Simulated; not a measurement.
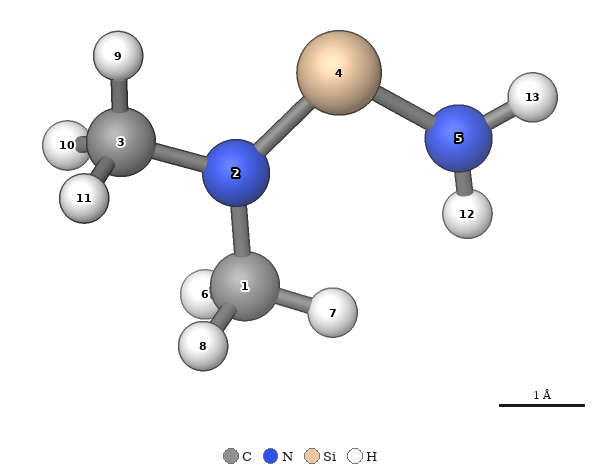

*The structure as given in the input (ball-and-stick view, seen at a tilt; atoms are numbered from 1 in the order of the input).*

Phonon calculation, with input and output: C$_{2}$H$_{8}$N$_{2}$Si

System: C$_{2}$H$_{8}$N$_{2}$Si.
Method: RKS PBE0-D4/def2-TZVP.

The geometry comes from this level: PBE0-D4/def2-TZVP. Figures and captions count atoms from 1; the log counts them from 0 in places.

## What the program printed
```
Functional definition: PBE0
  name "PBE0"
  cite "Adamo & Barone, J. Chem. Phys. 110, 6158 (1999) doi:10.1063/1.478522"
  cite "Perdew, Burke & Ernzerhof, Phys. Rev. Lett. 77, 3865 (1996) doi:10.1103/PhysRevLett.77.3865"
  parent pbe
  parameter a = 0.25
  parameter kappa = 0.804
  parameter beta = 0.06672455060314922
  exchange = (1 - a)*pbe_x(kappa = kappa, mu = beta*pi^2/3) + a*exact_x
  correlation = pbe_c(beta = beta)
1290 factors; their error is unknown
mean field evaluation 1: about -13041.1989 eV, gradient 8.3e1 eV
mean field evaluation 2: about -13019.3776 eV, gradient 1.2e2 eV
mean field evaluation 4: about -13055.2194 eV, gradient 9.1e0 eV
mean field evaluation 8: about -13055.3770 eV, gradient 1.6e-1 eV
mean field evaluation 16: about -13055.4055 eV, gradient 3.8e-4 eV
mean field -13055.40548874 eV, -479.7773024397 hartree, gradient 3.4e-5 eV, S^2 0.000000; 0 other end points of the search recorded, 0 dependent functions left out
the calculation of the forces begins
reference -13055.40552161 eV, -479.7773036473 hartree; 24, 24 occupied and 185, 185 virtual orbitals, 1290 factors
these checks for a lower state are left out or cut short: stability, starts, cluster_reference, orbital_swaps, neighbouring_geometries, increment
1290 factors; their error is unknown
mean field -13055.40530182 eV, -479.7772955704 hartree, gradient 2.9e-6 eV, S^2 0.000000; 0 other end points of the search recorded, 0 dependent functions left out
[... from here on the field's lines of each further geometry are left out, up to the last ...]
the calculation of the forces begins
reference -13055.40543876 eV, -479.7773006028 hartree; 24, 24 occupied and 185, 185 virtual orbitals, 1290 factors
these checks for a lower state are left out or cut short: stability, starts, cluster_reference, orbital_swaps, neighbouring_geometries, increment
1290 factors; their error is unknown
mean field -13055.40542672 eV, -479.7773001602 hartree, gradient 2.9e-6 eV, S^2 0.000000; 0 other end points of the search recorded, 0 dependent functions left out
the calculation of the forces begins
reference -13055.40545958 eV, -479.7773013680 hartree; 24, 24 occupied and 185, 185 virtual orbitals, 1290 factors
Total energy: -13055.65062943 eV, -479.7863111938 hartree
Atom 0 at    -1.005963     0.656931     0.063104 Å, force    -0.001506     0.000767    -0.000758 eV/Å
Atom 1 at     0.041112    -0.311107     0.263164 Å, force    -0.001399     0.000380     0.000864 eV/Å
Atom 2 at    -0.176425    -1.122509     1.439527 Å, force     0.000362     0.001623     0.000339 eV/Å
Atom 3 at     1.471911    -0.606364    -0.654103 Å, force    -0.000910    -0.000420    -0.003115 eV/Å
Atom 4 at     1.407577     0.614803    -1.860789 Å, force    -0.002964     0.000781     0.001130 eV/Å
Atom 5 at    -1.009638     1.420775     0.852229 Å, force    -0.000349    -0.001343    -0.001681 eV/Å
Atom 6 at    -0.905999     1.162998    -0.897103 Å, force     0.000135    -0.001402     0.002403 eV/Å
Atom 7 at    -1.990306     0.171221     0.072650 Å, force     0.003079     0.001362    -0.000210 eV/Å
Atom 8 at     0.634991    -1.846713     1.548738 Å, force     0.000161    -0.000291     0.000109 eV/Å
Atom 9 at    -0.209619    -0.510531     2.350500 Å, force    -0.000196    -0.000223     0.000903 eV/Å
Atom 10 at    -1.122643    -1.675319     1.374038 Å, force     0.000126    -0.000175    -0.000123 eV/Å
Atom 11 at     0.751215     1.370727    -1.979527 Å, force     0.002242    -0.003073    -0.000278 eV/Å
Atom 12 at     2.134190     0.640289    -2.557528 Å, force     0.001218     0.002014     0.000417 eV/Å
Dipole moment:    -0.300700     0.322539    -0.057149 e Å
Vibrations: 66.22 161.34 230.45 254.51 284.96 355.40 378.56 401.27 445.51 648.30 781.95 842.30 1019.45 1084.22 1111.89 1166.47 1234.61 1318.73 1435.25 1461.54 1467.75 1478.58 1494.23 1517.70 1583.63 2994.93 3001.48 3039.83 3047.22 3106.44 3134.09 3585.14 3691.90 cm⁻¹, zero-point energy 2.964825 eV
```

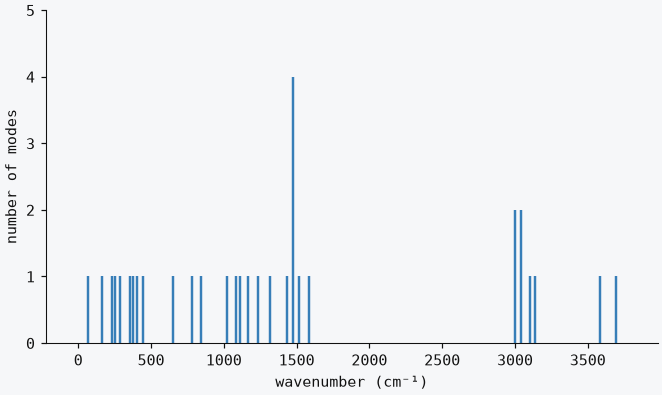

*Harmonic vibrational wavenumbers from the force constants; neighbouring modes closer than 16 cm⁻¹ are counted in one stick.*

33 modes from 66 to 3692 cm⁻¹, none imaginary.

This output came from the following input.

## Input file
```yaml
crystal:
  periodic: [false, false, false]
  atoms:
    - {symbol: C, position_ang: [-1.005963, 0.656931, 0.063104]}
    - {symbol: N, position_ang: [0.041112, -0.311107, 0.263164]}
    - {symbol: C, position_ang: [-0.176425, -1.122509, 1.439527]}
    - {symbol: Si, position_ang: [1.471911, -0.606364, -0.654103]}
    - {symbol: N, position_ang: [1.407577, 0.614803, -1.860789]}
    - {symbol: H, position_ang: [-1.009638, 1.420775, 0.852229]}
    - {symbol: H, position_ang: [-0.905999, 1.162998, -0.897103]}
    - {symbol: H, position_ang: [-1.990306, 0.171221, 0.072650]}
    - {symbol: H, position_ang: [0.634991, -1.846713, 1.548738]}
    - {symbol: H, position_ang: [-0.209619, -0.510531, 2.350500]}
    - {symbol: H, position_ang: [-1.122643, -1.675319, 1.374038]}
    - {symbol: H, position_ang: [0.751215, 1.370727, -1.979527]}
    - {symbol: H, position_ang: [2.134190, 0.640289, -2.557528]}
basis:
  gaussian: {orbitals: def2-TZVP}
hamiltonian: {xc: pbe0, dispersion: d4}
phonons: {temperatures: {t_min: 298.15, t_max: 900, t_step: 200}}
```

Run as:
```bash
dft run in.yaml --threads 4 --pin off --events-out ev --progress --plain --max-ram 10444MiB
```

## Summary

```csv
quantity,value
outcome,converged
total energy,−13055.6506 eV
mean-field energy,−13055.4055 eV
dispersion energy,−0.2451 eV
largest force (length of the vector),0.004 eV/Å
dipole moment,2.14 D
hardware,"4 threads of Arm Neoverse V1, 23 GiB of memory available, shared host"
wall time,3.4 min (CPU time 13 min)
peak memory,0.62 GiB
```
